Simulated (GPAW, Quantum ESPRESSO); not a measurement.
# S K-edge XANES of Na2S (Fm-3m), part 3 of 4

Aim: the S K edge of Na2S (Fm-3m) by two routes, a Lanczos recursion (XSpectra) and a sum over empty bands (GPAW), to see which features are robust.

Quantum ESPRESSO 7.5 and GPAW 26.7.0; core-hole supercells, plane-wave PAW LDA.

So far. Step 8 (Spectrum with FCH, S atom 1 (Quantum ESPRESSO)): The hole costs E(hole) − E(ground) = 2469.74 eV, and the lowest empty level of the hole cell lies at 3.70 eV, which puts the zero at 2473.44 eV. One term is added: -16.82 eV, since the hole is spin-paired here and a spin-polarised one costs that much less in the free atom (computed apart). The photon energy is then 2456.62 eV.

The database entry behind the starting cell differs from later determinations by our own check (about 0.15 % long), so it need not match the best structure at ambient conditions.

### 9. Another broadening

Level of this step: X-ray absorption near-edge structure, plane-wave PAW LDA, one-electron final states by a Lanczos continued fraction (Quantum ESPRESSO).

The final state's lifetime shortens with energy, so measured features broaden above the edge; the saved Lanczos coefficients are redrawn with a width that grows.

The input, xspectra_plot.in:

```
&input_xspectra
   calculation='xanes_dipole', edge='K'
   prefix='x', outdir='tmp', xiabs=1, xe0=2.7607
   xonly_plot=.true., x_save_file='xanes.sav'
   xniter=3000, xcheck_conv=20, xerror=0.005
   xcoordcrys=.false., xepsilon(1)=1, xepsilon(2)=0, xepsilon(3)=0
/
&plot
   xnepoint=413, xemin=-10, xemax=45, terminator=.true., cut_occ_states=.true.
   gamma_mode='variable', gamma_energy(1)=4, gamma_energy(2)=25, gamma_value(1)=0.3, gamma_value(2)=2.5
/
&pseudos
   filecore='../S.wfc'
/
&cut_occ
   cut_desmooth=0.1, cut_stepl=0.05, cut_stepu=0.05, cut_ierror=1e-5
/
4 4 4 0 0 0
```

Run with:

```sh
OMP_NUM_THREADS=1 xspectra.x -in xspectra_plot.in > xspectra_plot.out
```

Numbers of over 12 decimals in the logs are rounded to 6 here.

The program printed:

```text
     [... banner and references ...]
Reading input_file
     -------------------------------------------------------------------------

     calculation: xanes_dipole

     xonly_plot: TRUE
        => only the spectrum plot

     main plot parameters:
        cut_occ_states: TRUE
        gamma_mode:  variable
        -> first, constant up to point ( 4.00, 0.30) [eV]
        -> then, linear up to point (25.00, 2.50) [eV]
        -> finally, constant up to xemax
        xemin [eV]: -10.00
        xemax [eV]:  45.00
        xnepoint:  413
[...]
xemin [eV]: -10.00
        xemax [eV]:  45.00
        xnepoint:  413
        energy-dependent broadening parameter:
         -> first, constant up to point ( 4.00, 0.30) [eV]
         -> then, linear up to point (25.00, 2.50) [eV]
         -> finally, constant up to xemax
        Core level energy [eV]:  -2472.
         (from electron binding energy of neutral atoms in X-ray data booklet)

     Cross-section successfully written in xanes.dat

     -------------------------------------------------------------------------
                                END JOB XSpectra
     -------------------------------------------------------------------------
[key lines of the parts left out:]
Fermi level [eV]:   1.8193
```

Elapsed: 1.7 s, on 1 MPI rank of Arm Neoverse V1, shared host; peak memory 0.05 GiB.

With a Lorentzian half width 0.3 eV up to 4 eV, rising linearly to 2.5 eV at 25 eV (counted from xe0, 0.9 eV below the zero used here), the maxima are 4.5 eV (1.89), 10.4 eV (1.37) and 14.7 eV (1.12).

### 10. Supercell with XCH, S atom 1 (Quantum ESPRESSO)

The holes are 6.5 Å apart. The excited electron is kept in the cell, where it fills the lowest empty states and screens the hole.

Changed against the first core-hole run: core hole to XCH.

The input, scf.in:

```
&control
   calculation='scf', prefix='x', pseudo_dir='../pp', outdir='tmp', tprnfor=.true.
/
&system
   ibrav=0, nat=12, ntyp=3, nbnd=60
   ecutwfc=62, ecutrho=360
   occupations='smearing', smearing='gaussian', degauss=0.003
/
&electrons
   conv_thr=1.2e-07, electron_maxstep=120
   mixing_beta=0.5
/
ATOMIC_SPECIES
S0 1.0 S.lda-nl-kjpaw-1sch.UPF
S 1.0 S.lda-nl-kjpaw.UPF
Na 1.0 Na.lda-spnl-kjpaw.UPF
CELL_PARAMETERS angstrom
  0.00000000 0.00000000 6.54700000
  6.54700000 0.00000000 0.00000000
  0.00000000 6.54700000 0.00000000
ATOMIC_POSITIONS crystal
S0   0.00000000 0.00000000 0.00000000
S    0.00000000 0.50000000 0.50000000
S    0.50000000 0.50000000 0.00000000
S    0.50000000 0.00000000 0.50000000
Na   0.75000000 0.75000000 0.75000000
Na   0.75000000 0.25000000 0.25000000
Na   0.25000000 0.25000000 0.75000000
Na   0.25000000 0.75000000 0.25000000
Na   0.25000000 0.25000000 0.25000000
Na   0.25000000 0.75000000 0.75000000
Na   0.75000000 0.75000000 0.25000000
Na   0.75000000 0.25000000 0.75000000
K_POINTS automatic
3 3 3 0 0 0
```

Run with:

```sh
OMP_NUM_THREADS=1 mpirun --oversubscribe --bind-to none -np 4 pw.x -nk 4 -in scf.in > scf.out
```

The program printed:

```text
     [... banner and references ...]
[banner, memory and clock lines left out]
using ibrav=0 with symmetry is DISCOURAGED, use correct ibrav instead

     G-vector sticks info

     bravais-lattice index     =            0
     lattice parameter (alat)  =      12.3720  a.u.
     unit-cell volume          =    1893.7543 (a.u.)^3
     number of atoms/cell      =           12
     number of atomic types    =            3
     number of electrons       =        97.00
     number of Kohn-Sham states=           60
     kinetic-energy cutoff     =      62.0000  Ry
     charge density cutoff     =     360.0000  Ry
     scf convergence threshold =      1.2E-07
     mixing beta               =       0.5000
     number of iterations used =            8  plain     mixing
     Exchange-correlation= SLA  PZ   NOGX NOGC
                           (   1   1   0   0   0   0   0)

     celldm(1)=  12.372037  celldm(2)=   0.000000  celldm(3)=   0.000000
     celldm(4)=   0.000000  celldm(5)=   0.000000  celldm(6)=   0.000000

     crystal axes: (cart. coord. in units of alat)
               a(1) = (   0.000000   0.000000   1.000000 )
               a(2) = (   1.000000   0.000000   0.000000 )
               a(3) = (   0.000000   1.000000   0.000000 )

     reciprocal axes: (cart. coord. in units 2 pi/alat)
               b(1) = (  0.000000  0.000000  1.000000 )
               b(2) = (  1.000000  0.000000  0.000000 )
               b(3) = (  0.000000  1.000000  0.000000 )

     ../pp/S.lda-nl-kjpaw-1sch.UPF
     Pseudo is Projector augmented-wave + core cor, Zval =  7.0
     Shape of augmentation charge: PSQ
     Using radial grid of 1151 points,  4 beta functions with:
[...]
End of self-consistent calculation

          k = 0.0000 0.0000 0.0000 ( 15515 PWs)   bands (ev):

   -48.1088 -48.1045 -48.1045 -48.1045 -48.1003 -48.1003 -48.1003 -48.0960
   -20.6929 -20.6648 -20.6648 -20.6648 -20.6454 -20.6454 -20.6407 -20.6407
   -20.6407 -20.6304 -20.6304 -20.6304 -20.5924 -20.5773 -20.5773 -20.5773
   -20.5730 -20.5730 -20.5730 -20.5560 -20.5560 -20.5560 -20.5494 -20.5494
   -12.3140  -8.2224  -7.9747  -7.9747  -1.9807  -1.9807  -1.9807   0.5733
     0.5733   0.5733   1.2931   1.2931   1.2931   1.6548   1.6548   1.6548
     3.5312   5.0933   5.0933   5.3158   7.2802   7.2802   7.2802   9.0589
     9.0589   9.0611   9.0611   9.0611

     [... bands of 3 further k-points ...]

     the Fermi energy is     5.0838 ev

!    total energy              =   -1118.30897253 Ry
     total all-electron energy =     -5590.382823 Ry
     estimated scf accuracy    <       0.00000008 Ry
     smearing contrib. (-TS)   =      -0.00087005 Ry
     internal energy E=F+TS    =   -1118.30810247 Ry

     The total energy is F=E-TS. E is the sum of the following terms:
     one-electron contribution =    -651.15130300 Ry
     hartree contribution      =     360.55506514 Ry
     xc contribution           =    -136.21839440 Ry
     ewald contribution        =    -413.59039851 Ry
     one-center paw contrib.   =    -277.90307171 Ry

     convergence has been achieved in   7 iterations

     Forces acting on atoms (cartesian axes, Ry/au):

     atom    1 type  1   force =     0.00000000    0.00000000    0.00000000
     atom    2 type  2   force =     0.00000000    0.00000000    0.00000000
     atom    3 type  2   force =     0.00000000    0.00000000    0.00000000
[...]
atom   11 type  3   force =    -0.00694288    0.00694288   -0.00694288
     atom   12 type  3   force =     0.00694288   -0.00694288   -0.00694288

     Total force =     0.034013     Total SCF correction =     0.001007

     XML data file, charge density, pseudopotentials, collected wavefunctions
```

The job ended after 16 s (4 MPI ranks; peak memory 0.26 GiB; 63 s of CPU time).

Energy with the hole: -76061.033 eV, cores included.

### 11. Excitation energy, S atom 1 (Quantum ESPRESSO)

With the excited electron kept in the cell the system stays neutral, and the energy difference is an excitation energy by itself. In a small cell that electron takes up a good share of the lowest empty band, or all of one, which shifts the value from the true onset.

The total-energy difference is 2474.49 eV. With the free-atom term of -16.82 eV for this edge, the photon energy is 2457.67 eV.

### 12. The field without a hole (GPAW)

The second program starts from its own ground state, on the same cell and functional.

The input, scf.py:

```python
import numpy as np
from ase import Atoms
from ase.parallel import parprint, paropen
from gpaw import GPAW, PW, FermiDirac, Mixer, MixerDif, setup_paths
from gpaw.test import gen
setup_paths.insert(0, '.')
gen('S', name='nch1s', xcname='LDA', corehole=(1, 0, 0), write_xml=True)
from gpaw.mpi import world
world.barrier()

atoms = Atoms('SNa2',
    cell=[[0, 3.2735, 3.2735],
     [3.2735, 0, 3.2735],
     [3.2735, 3.2735, 0]],
    scaled_positions=[[0, 0, 0],
     [0.75, 0.75, 0.75],
     [0.25, 0.25, 0.25]],
    pbc=True)
atoms.calc = calc = GPAW(legacy_gpaw=True, mode=PW(500, force_complex_dtype=True), xc='LDA', setups={0: 'nch1s'},
    kpts={'size': (7, 7, 7), 'gamma': True}, occupations=FermiDirac(0.05),
    charge=0, mixer=Mixer(0.1, 5, 50), maxiter=150,
    convergence={'density': 0.0001, 'eigenstates': 1e-6}, txt='scf.txt')
energy = atoms.get_potential_energy() + calc.get_reference_energy()
ef = calc.get_fermi_level()
out = dict(energy=energy, fermi=ef, forces=atoms.get_forces().tolist())
parprint(f'all-electron energy {energy:.4f} eV, Fermi level {ef:.4f} eV')
ev = np.array([[calc.get_eigenvalues(k, s) for k in range(len(calc.get_ibz_k_points()))] for s in range(calc.get_number_of_spins())])
out['homo'], out['lumo'], out['counts'] = ev[ev < ef].max(), ev[ev > ef].min(), sorted(set((ev < ef).sum((0, 2)).tolist()))
out['filled'] = (ev[:, 0] < ef).sum(1).tolist()
import json
with paropen('out.json', 'w') as f:
    json.dump(out, f)
```

Run with:

```sh
OMP_NUM_THREADS=1 mpirun -n 4 gpaw python scf.py
```

The program printed:

```text
Input parameters:
  convergence: {density: 0.0001,
                eigenstates: 1e-06}
  kpts: {gamma: True,
         size: (7, 7, 7)}
  maxiter: 150
  mixer: {backend: pulay,
          beta: 0.1,
          method: separate,
          nmaxold: 5,
          weight: 50}
  mode: {ecut: 500.0,
         force_complex_dtype: True,
         name: pw}
  occupations: {fixmagmom: False,
                name: fermi-dirac,
[...]
--------------------------------
3s(2) :    -0.634959     1.191395
*s    :     0.365041
3p(4) :    -0.261139     0.997058
*p    :     0.738861
*d    :     0.000000
--------------------------------

Diagonalizing with gridspacing h=0.050

state   all-electron     PAW
-------------------------------
3s:      -0.634959    -0.635587
3p:      -0.261139    -0.261554
*d:                    0.043150
*f:                    0.074695
-------------------------------
all-electron energy -19632.9040 eV, Fermi level 1.1076 eV
[key lines of the parts left out:]
Converged after 10 iterations.
Dipole moment: (-0.000000, -0.000000, -0.000000) |e|*Ang
Free energy:    -10.902964
Fermi level: 1.10762
```

The mesh shows a gap of 2.24 eV, so the hole is first treated in a charged cell, without the excited electron.

### 13. Spectrum without a core hole, S atom 1 (GPAW)

Without a hole the spectrum is the empty density of states of the right symmetry on the absorber, weighted by matrix elements. It needs only the small cell and serves as the baseline. The data set with a hole of occupation 0 only carries the core orbital.

The input, xas.py:

```python
import numpy as np
from ase import Atoms
from ase.parallel import parprint, paropen
from gpaw import GPAW, PW, FermiDirac, Mixer, MixerDif, setup_paths
from gpaw.test import gen
setup_paths.insert(0, '.')
gen('S', name='nch1s', xcname='LDA', corehole=(1, 0, 0), write_xml=True)
from gpaw.mpi import world
world.barrier()

atoms = Atoms('SNa2',
    cell=[[0, 3.2735, 3.2735],
     [3.2735, 0, 3.2735],
     [3.2735, 3.2735, 0]],
    scaled_positions=[[0, 0, 0],
     [0.75, 0.75, 0.75],
     [0.25, 0.25, 0.25]],
    pbc=True)
atoms.calc = calc = GPAW(legacy_gpaw=True, mode=PW(500, force_complex_dtype=True), xc='LDA', setups={0: 'nch1s'},
    kpts={'size': (7, 7, 7), 'gamma': True}, occupations=FermiDirac(0.02),
    charge=0, mixer=Mixer(0.1, 5, 50), maxiter=150,
    convergence={'density': 0.0001, 'eigenstates': 1e-6}, txt='scf.txt')
energy = atoms.get_potential_energy() + calc.get_reference_energy()
ef = calc.get_fermi_level()
out = dict(energy=energy, fermi=ef, forces=atoms.get_forces().tolist())
parprint(f'all-electron energy {energy:.4f} eV, Fermi level {ef:.4f} eV')
ev = np.array([[calc.get_eigenvalues(k, s) for k in range(len(calc.get_ibz_k_points()))] for s in range(calc.get_number_of_spins())])
out['homo'], out['lumo'], out['counts'] = ev[ev < ef].max(), ev[ev > ef].min(), sorted(set((ev < ef).sum((0, 2)).tolist()))
out['filled'] = (ev[:, 0] < ef).sum(1).tolist()

from ase.units import Ha
from gpaw.xas import dipole_matrix_elements
nb = int(calc.get_number_of_electrons() / 2) + 45
top, nb = nb, nb + 8 + nb // 12
nscf = calc.fixed_density(kpts={'size': (6, 6, 6), 'gamma': True}, nbands=nb,
    convergence={'bands': top, 'eigenstates': 5e-3}, maxiter=60, txt='nscf.txt')
cell = atoms.cell.array
ops = [cell.T @ U.T @ np.linalg.inv(cell.T) for U in nscf.wfs.kd.symmetry.op_scc]
filled = [10]  # bands filled in the ground state, by spin
E = np.arange(-25, 34, 0.1)
fwhm = np.interp(E, [4, 25], [0.9, 3.5])
Y, X, zero, highest = 0, 0, 1e9, 1e9
for spin in range(nscf.get_number_of_spins()):
    wfs = nscf.wfs
    mine = wfs.bd.get_slice()  # this rank's bands
    A = dipole_matrix_elements(wfs.setups[0])
    eps = np.zeros((wfs.kd.nibzkpts, nb))
    d = np.zeros((3, A.shape[1], wfs.kd.nibzkpts, nb), complex)
    for kpt in wfs.kpt_u:
        if kpt.s == spin and 0 in kpt.P_ani:
            eps[kpt.k, mine] = kpt.eps_n * Ha
            d[:, :, kpt.k, mine] = (kpt.weight * wfs.nspins / 2) ** 0.5 * np.inner(A, kpt.P_ani[0])
    world.sum(eps)
    world.sum(d)
    T = np.einsum('amkn,bmkn->abkn', d, d.conj()).real
    T = sum(np.einsum('ai,ijkn,bj->abkn', R, T, R) for R in ops) / len(ops)
    empty = np.ones_like(eps, bool) & (np.arange(nb) >= filled[spin])
    zero, highest = min(zero, eps[empty].min()), min(highest, eps[:, top - 1].min())
    lines = [(eps, T, empty)] if spin == 0 else lines + [(eps, T, empty)]
for eps, T, empty in lines:
    f = np.einsum('aakn->akn', T).reshape(3, -1)
    x = eps.ravel() - zero
    w = np.interp(x, E, fwhm) / 2.35482
    g = np.exp(-0.5 * ((E[:, None] - x) / w) ** 2) / (w * (2 * np.pi) ** 0.5)
    Y = Y + (f * empty.ravel()) @ g.T
    X = X + (f * ~empty.ravel()) @ g.T
out.update(E=E.round(2).tolist(), xas=Y.tolist(), xes=X.tolist(), zero=zero, valid=highest - zero, nk=len(eps), nb=nb)
for i in range(0, len(E), 10):
    parprint(f'{E[i]:7.2f}', *(f'{v:10.3e}' for v in Y[:, i]))
import json
with paropen('out.json', 'w') as f:
    json.dump(out, f)
```

Run with:

```sh
OMP_NUM_THREADS=1 mpirun -n 4 gpaw python xas.py
```

The program printed:

```text
Input parameters:
  convergence: {density: 0.0001,
                eigenstates: 1e-06}
  kpts: {gamma: True,
         size: (7, 7, 7)}
  maxiter: 150
  mixer: {backend: pulay,
          beta: 0.1,
          method: separate,
          nmaxold: 5,
          weight: 50}
  mode: {ecut: 500.0,
         force_complex_dtype: True,
         name: pw}
  occupations: {fixmagmom: False,
                name: fermi-dirac,
[...]
*p    :     0.738861
*d    :     0.000000
--------------------------------

Diagonalizing with gridspacing h=0.050

state   all-electron     PAW
-------------------------------
3s:      -0.634959    -0.635587
3p:      -0.261139    -0.261554
*d:                    0.043150
*f:                    0.074695
-------------------------------
all-electron energy -19632.9040 eV, Fermi level 0.4578 eV
[...]
32.00  2.741e-06  2.741e-06  2.741e-06
  33.00  2.691e-06  2.691e-06  2.691e-06
[key lines of the parts left out:]
Converged after 10 iterations.
Dipole moment: (0.000000, 0.000000, 0.000000) |e|*Ang
Free energy:    -10.902964
Fermi level: 0.45783
```

The S K spectrum, S atom 1, no core hole (energy from the lowest empty level; intensity scaled to a mean of 1 over the first 20 eV):

| E (eV) | intensity |
| --- | --- |
| -2.0 | 0.00 |
| -0.5 | 0.00 |
| 1.0 | 0.18 |
| 2.5 | 0.98 |
| 4.0 | 1.28 |
| 5.5 | 1.66 |
| 7.0 | 0.82 |
| 8.5 | 0.57 |
| 10.0 | 0.92 |
| 11.5 | 1.66 |
| 13.0 | 0.88 |
| 14.5 | 1.21 |
| 16.0 | 1.09 |
| 17.5 | 0.99 |
| 19.0 | 1.04 |
| 20.5 | 0.91 |
| 22.0 | 0.75 |
| 23.5 | 0.52 |
| 25.0 | 0.37 |
| 26.5 | 0.43 |
| 28.0 | 0.63 |
| 29.5 | 0.83 |
| 31.0 | 0.88 |

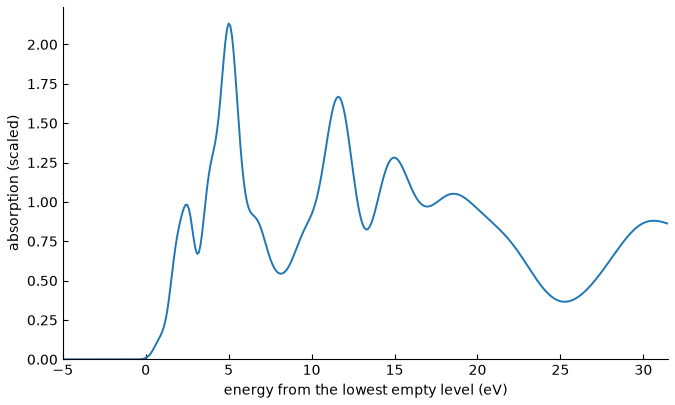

The S K edge, S atom 1, no core hole: main maxima at 5.0, 11.6 and 15.0 eV.

Main maxima below 24 eV (height): 2.5 eV (0.98), 5.0 eV (2.13), 11.6 eV (1.67), 15.0 eV (1.28) and 18.6 eV (1.05). 

The same matrix elements for filled bands give the S K emission of S atom 1 (ground-state approximation; energy from the lowest empty level, largest value 1):

```csv
E (eV),emission
-24.0,0.00
-22.5,0.00
-21.0,0.00
-19.5,0.00
-18.0,0.00
-16.5,0.00
-15.0,0.00
-13.5,0.00
-12.0,0.00
-10.5,0.00
-9.0,0.00
-7.5,0.00
-6.0,0.00
-4.5,0.03
-3.0,0.79
-1.5,0.04
0.0,0.00
1.5,0.00
3.0,0.00
```

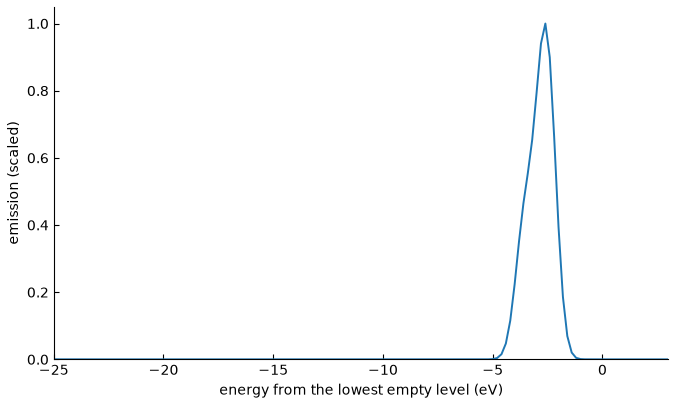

X-ray emission from the filled bands.

Emission maxima: -2.6 eV (1.00).

### 14. Supercell without a hole, the energy reference (GPAW)

Total energies of two programs can't be mixed, so the cell and mesh of GPAW's hole run get a reference energy of their own.

Edit scf.py of step 12 so:

```diff
@@ -10,12 +10,21 @@
 
-atoms = Atoms('SNa2',
-    cell=[[0, 3.2735, 3.2735],
-     [3.2735, 0, 3.2735],
-     [3.2735, 3.2735, 0]],
+atoms = Atoms('S4Na8',
+    cell=[[0, 0, 6.547],
+     [6.547, 0, 0],
+     [0, 6.547, 0]],
     scaled_positions=[[0, 0, 0],
+     [0, 0.5, 0.5],
+     [0.5, 0.5, 0],
+     [0.5, 0, 0.5],
      [0.75, 0.75, 0.75],
-     [0.25, 0.25, 0.25]],
+     [0.75, 0.25, 0.25],
+     [0.25, 0.25, 0.75],
+     [0.25, 0.75, 0.25],
+     [0.25, 0.25, 0.25],
+     [0.25, 0.75, 0.75],
+     [0.75, 0.75, 0.25],
+     [0.75, 0.25, 0.75]],
     pbc=True)
 atoms.calc = calc = GPAW(legacy_gpaw=True, mode=PW(500, force_complex_dtype=True), xc='LDA', setups={0: 'nch1s'},
-    kpts={'size': (7, 7, 7), 'gamma': True}, occupations=FermiDirac(0.05),
+    kpts={'size': (3, 3, 3), 'gamma': True}, occupations=FermiDirac(0.02),
     charge=0, mixer=Mixer(0.1, 5, 50), maxiter=150,
```

Run with:

```sh
OMP_NUM_THREADS=1 mpirun -n 4 gpaw python scf.py
```

The program printed:

```text
Input parameters:
  convergence: {density: 0.0001,
                eigenstates: 1e-06}
  kpts: {gamma: True,
         size: (3, 3, 3)}
  maxiter: 150
  mixer: {backend: pulay,
          beta: 0.1,
          method: separate,
          nmaxold: 5,
          weight: 50}
  mode: {ecut: 500.0,
         force_complex_dtype: True,
         name: pw}
  occupations: {fixmagmom: False,
                name: fermi-dirac,
[...]
--------------------------------
3s(2) :    -0.634959     1.191395
*s    :     0.365041
3p(4) :    -0.261139     0.997058
*p    :     0.738861
*d    :     0.000000
--------------------------------

Diagonalizing with gridspacing h=0.050

state   all-electron     PAW
-------------------------------
3s:      -0.634959    -0.635587
3p:      -0.261139    -0.261554
*d:                    0.043150
*f:                    0.074695
-------------------------------
all-electron energy -78531.6147 eV, Fermi level 0.4578 eV
[key lines of the parts left out:]
Converged after 10 iterations.
Dipole moment: (0.000000, -0.000000, 0.000000) |e|*Ang
Free energy:    -43.610572
Fermi level: 0.45782
```

Reference energy: -78531.615 eV with the cores included.

(Part 3 of 4 ends here.)

[Banner, clock and machine lines of the logs are left out without a mark of their own.]

[Logs are printed without paths, hosts, clocks, repeated set-up lines and the standing remarks that a program may print on its own settings, such as how far it seeks lower states.]

[Hosts, paths, dates, database ids (printed as entryN), source tags and the programs' standing remarks are cut or masked in the printed files.]

[Lists of maxima count a maximum above −3 eV only where it reaches 4 % of the highest in the window and stands out from its surroundings by 2 % of it (1.5 % where it reaches 55 %); shoulders and weaker maxima are passed over, and of the rest the first, up to two pre-edge ones and the few strongest are named.]
